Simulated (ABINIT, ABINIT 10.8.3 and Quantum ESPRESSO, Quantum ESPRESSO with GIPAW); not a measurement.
# NMR shieldings of CaF2 (Fluorite) in space group Fm-3m by two methods

How well do two plane-wave methods agree on the shieldings of CaF2 (Fluorite) in space group Fm-3m?

Main program and level: ABINIT 10.8.3 and Quantum ESPRESSO with GIPAW; DFT, plane-wave PAW; levels as the steps name them.

## (1) The starting structure

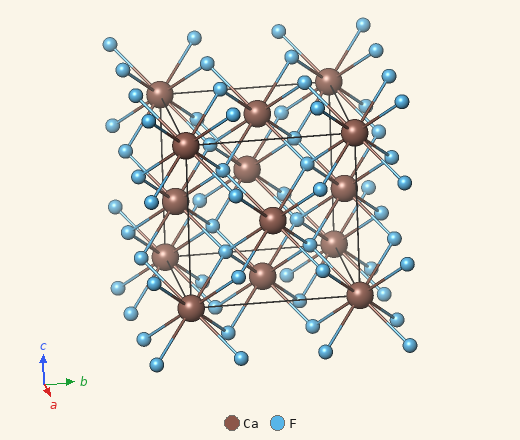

The starting structure, seen slightly off an axis (calcium brown, fluorine blue). This picture shows the conventional cell, with its axes. Some periodic images of atoms are drawn too.

As a file:

```cif
data_structure
_symmetry_space_group_name_H-M 'Fm-3m'
_symmetry_Int_Tables_number 225
_cell_length_a 5.4620
_cell_length_b 5.4620
_cell_length_c 5.4620
_cell_angle_alpha 90.000
_cell_angle_beta 90.000
_cell_angle_gamma 90.000
_cell_volume 162.95
loop_
_atom_site_label
_atom_site_type_symbol
_atom_site_symmetry_multiplicity
_atom_site_Wyckoff_symbol
_atom_site_fract_x
_atom_site_fract_y
_atom_site_fract_z
_atom_site_occupancy
Ca1 Ca 4 a 0.00000 0.00000 0.00000 1
F1 F 8 c 0.25000 0.25000 0.75000 1
```

## (2) GIPAW: ground state

The first road is linear response to a uniform field, which keeps the symmetry and yields every site at once.

A patched development version of Quantum ESPRESSO; PAW files made with ld1.x from the pslibrary 1.0.0 recipes.

scf.in reads:

```
&control
  calculation = 'scf'
  prefix = 'x'
  outdir = './tmp/'
  pseudo_dir = './'
/
&system
  ibrav = 0
  nat = 3
  ntyp = 2
  ecutwfc = 55
  ecutrho = 330
  nbnd = 14
/
&electrons
  conv_thr = 1.0d-10
  mixing_beta = 0.7
  electron_maxstep = 100
/
ATOMIC_SPECIES
  Ca 40.078 Ca.pbe-spn-kjpaw_psl.1.0.0-gipaw.UPF
  F 18.998 F.pbe-n-kjpaw_psl.1.0.0-gipaw.UPF
CELL_PARAMETERS angstrom
  0.00000000 2.73100000 2.73100000
  2.73100000 0.00000000 2.73100000
  2.73100000 2.73100000 0.00000000
ATOMIC_POSITIONS crystal
  Ca 0.00000000 0.00000000 0.00000000
  F 0.75000000 0.75000000 0.75000000
  F 0.25000000 0.25000000 0.25000000
K_POINTS automatic
  8 8 8 0 0 0
```

Run with:

```sh
> mpirun -np 4 pw.x -nk 4 -in scf.in > scf.out
```

Numbers of over 12 decimals in the logs are rounded to 6 here.

What it wrote:

```text
using ibrav=0 with symmetry is DISCOURAGED, use correct ibrav instead

     bravais-lattice index     =            0
     lattice parameter (alat)  =       7.2985  a.u.
     unit-cell volume          =     274.9107 (a.u.)^3
     number of atoms/cell      =            3
     number of atomic types    =            2
     number of electrons       =        24.00
     number of Kohn-Sham states=           14
     kinetic-energy cutoff     =      55.0000  Ry
     charge density cutoff     =     330.0000  Ry
     scf convergence threshold =      1.0E-10
     mixing beta               =       0.7000
     number of iterations used =            8  plain     mixing
     Exchange-correlation= SLA-PW-PBX-PBC
                           (   1   4   3   4   0   0   0)
[...]
Ca               10.00    40.07800     Ca( 1.00)
     F                 7.00    18.99800     F ( 1.00)

     48 Sym. Ops., with inversion, found
[...]
number of k points=    29
[...]
Dense  grid:    27725 G-vectors     FFT dimensions: (  45,  45,  45)

     Smooth grid:    15089 G-vectors     FFT dimensions: (  36,  36,  36)

     Check: negative core charge=   -0.000003

     Initial potential from superposition of free atoms

     starting charge      23.9951, renormalised to      24.0000
     Starting wfcs are   16 randomized atomic wfcs

     Self-consistent Calculation

     iteration #  1     ecut=    55.00 Ry     beta= 0.70
     Davidson diagonalization with overlap
     ethr =  1.00E-02,  avg # of iterations =  7.3

     total energy              =    -252.57045069 Ry
     estimated scf accuracy    <       0.40181604 Ry

     iteration #  2     ecut=    55.00 Ry     beta= 0.70
     Davidson diagonalization with overlap
     ethr =  1.67E-03,  avg # of iterations =  5.1

     total energy              =    -252.70931816 Ry
     estimated scf accuracy    <       0.45594400 Ry

     iteration #  3     ecut=    55.00 Ry     beta= 0.70
     Davidson diagonalization with overlap
     ethr =  1.67E-03,  avg # of iterations =  2.3

     total energy              =    -252.78123194 Ry
     estimated scf accuracy    <       0.01075060 Ry

[...]
c_bands: 1 eigenvalues not converged on the other pools
[...]
c_bands: 2 eigenvalues not converged on the other pools
[...]
c_bands:  1 eigenvalues not converged
     c_bands: 11 eigenvalues not converged on the other pools
[...]
c_bands:  1 eigenvalues not converged
     c_bands: 1 eigenvalues not converged on the other pools
[...]
c_bands: 1 eigenvalues not converged on the other pools
[...]
total energy              =    -252.79948546 Ry
[...]
iteration # 12     ecut=    55.00 Ry     beta= 0.70
     Davidson diagonalization with overlap
     ethr =  3.71E-12,  avg # of iterations =  4.8

     total energy              =    -252.79948546 Ry
     estimated scf accuracy    <          3.8E-10 Ry

     iteration # 13     ecut=    55.00 Ry     beta= 0.70
     Davidson diagonalization with overlap
     ethr =  1.57E-12,  avg # of iterations =  4.2

     The highest empty levels of an scf can be off by 1 eV or more

     End of self-consistent calculation
     [one-electron energies left out]

     highest occupied, lowest unoccupied level (ev):     3.3814   10.6704

!    total energy              =    -252.79948546 Ry
     total all-electron energy =     -1760.895942 Ry
     estimated scf accuracy    <          5.7E-13 Ry

     The total energy is the sum of the following terms:
     one-electron contribution =     -65.10341854 Ry
     hartree contribution      =      46.27279442 Ry
     xc contribution           =     -31.57422345 Ry
     ewald contribution        =    -120.05197736 Ry
     one-center paw contrib.   =     -82.34266054 Ry

     convergence has been achieved in  13 iterations
[...]
JOB DONE.
```

Elapsed: 11 s, on 4 MPI ranks of Arm Neoverse V1, shared host; peak memory 0.41 GiB; 44 s of CPU time.

## (3) GIPAW: response

nmr.in reads:

```
&inputgipaw
  job = 'nmr'
  prefix = 'x'
  tmp_dir = './tmp/'
  restart_mode = 'from_scratch'
  verbosity = 'low'
  q_gipaw = 0.01
  spline_ps = .true.
  conv_threshold = 1.0d-11
  use_nmr_macroscopic_shape = .false.
  pawproj(1) = .true.
  pawproj(2) = .true.
/
```

Run with:

```sh
> mpirun -np 4 gipaw.x -in nmr.in > nmr.out
```

What it wrote:

```text
[banner, memory and clock lines left out]
[a note of our patched build left out]

     Parallelizing q-star over 1 images

     IMPORTANT: XC functional enforced from input :
     Exchange-correlation= PBE
                           (   1   4   3   4   0   0   0)
     Any further DFT definition will be discarded
     Please, verify this is what you really want

     Check: negative core charge=   -0.000003
[...]
projs nearly linearly dependent: l=0  n1,n2= 1, 2  s=  0.99170024
[...]
alpha_pv=     72.0836 eV

     spline_ps is .false., expect some extrapolation errors

     q-space interpolation up to    66.00 Rydberg

     GIPAW job: nmr
     NMR macroscopic correction: no
[...]
Computing the magnetic susceptibility     isolve=0    ethr=  0.1000E-10
     Starting from scratch
     k-point #    1 of    29      pool #  1    cpu time:       0.6
[...]
c_bands:  1 eigenvalues not converged
     c_bands:  1 eigenvalues not converged
     c_bands:  1 eigenvalues not converged
[...]
End of magnetic susceptibility calculation

     f-sum rule (1st term):
           -21.8038         -0.0000         -0.0000
             0.0000        -21.8038          0.0000
            -0.0000         -0.0000        -21.8038

     f-sum rule (2nd term):
            -1.0132          0.0000         -0.0000
            -0.0000         -1.0132         -0.0000
            -0.0000         -0.0000         -1.0132

     f-sum rule (should be   -22.8126):
           -22.8170         -0.0000         -0.0000
             0.0000        -22.8170          0.0000
            -0.0000         -0.0000        -22.8170

[... susceptibilities left out ...]
     Contributions to the NMR chemical shifts: -------------------------------

     Macroscopic shape contribution in ppm:                    0.00
             0.0000          0.0000          0.0000
             0.0000          0.0000          0.0000
             0.0000          0.0000          0.0000

     Core contribution in ppm:

     Atom  1  Ca  pos: (  0.000000  0.000000  0.000000)  core sigma:        1265.05
     Atom  2  F   pos: (  1.060660  1.060660  1.060660)  core sigma:         306.42
     Atom  3  F   pos: (  0.353553  0.353553  0.353553)  core sigma:         306.42

     Bare contribution in ppm:

     Atom  1  Ca  pos: (  0.000000  0.000000  0.000000)  bare sigma:         108.30
[...]
Atom  2  F   pos: (  1.060660  1.060660  1.060660)  bare sigma:          74.28
[...]
Atom  3  F   pos: (  0.353553  0.353553  0.353553)  bare sigma:          74.28
[...]
Diamagnetic contribution in ppm:

     Atom  1  Ca  pos: (  0.000000  0.000000  0.000000)  dia sigma:          -4.21
[...]
Atom  2  F   pos: (  1.060660  1.060660  1.060660)  dia sigma:          43.21
[...]
Atom  3  F   pos: (  0.353553  0.353553  0.353553)  dia sigma:          43.21
[...]
Paramagnetic contribution in ppm:

     Atom  1  Ca  pos: (  0.000000  0.000000  0.000000)  para sigma:        -494.09
[...]
Atom  2  F   pos: (  1.060660  1.060660  1.060660)  para sigma:          98.92
[...]
Atom  3  F   pos: (  0.353553  0.353553  0.353553)  para sigma:          98.92
[...]
Paramagnetic US occ-occ contribution in ppm:

     Atom  1  Ca  pos: (  0.000000  0.000000  0.000000)  para_oo sigma:          -2.82
[...]
Atom  2  F   pos: (  1.060660  1.060660  1.060660)  para_oo sigma:           0.90
[...]
Atom  3  F   pos: (  0.353553  0.353553  0.353553)  para_oo sigma:           0.90
[...]
Paramagnetic US L_R Q_R contribution in ppm:

     Atom  1  Ca  pos: (  0.000000  0.000000  0.000000)  para_lq sigma:         264.94
[...]
Atom  2  F   pos: (  1.060660  1.060660  1.060660)  para_lq sigma:        -311.41
[...]
Atom  3  F   pos: (  0.353553  0.353553  0.353553)  para_lq sigma:        -311.41
[...]
Total NMR chemical shifts in ppm: ---------------------------------------
     (adopting the Simpson convention for anisotropy and asymmetry)-----------

     Atom  1  Ca  pos: (  0.000000  0.000000  0.000000)  Total sigma:        1137.17
[...]
Ca      1    anisotropy:     -0.00    eta:    0.0000
[...]
Atom  2  F   pos: (  1.060660  1.060660  1.060660)  Total sigma:         212.32
[...]
F       2    anisotropy:     -0.00    eta:    0.0000
[...]
Atom  3  F   pos: (  0.353553  0.353553  0.353553)  Total sigma:         212.32
[...]
```

Elapsed: 1.9 min, on 4 MPI ranks; peak memory 0.27 GiB.

(Continued in part 2 of 2.)

[Banner, clock, file and dataset-listing lines were taken out of the logs.]

[Logs are printed without paths, hosts, clocks, repeated set-up lines and the standing remarks that a program may print on its own settings, such as how far it seeks lower states.]

[Hosts, paths, dates, database ids (printed as entryN), source tags and the programs' standing remarks are cut or masked in the printed files.]

[This study's Quantum ESPRESSO runs used a patched development version (8.0dev).]
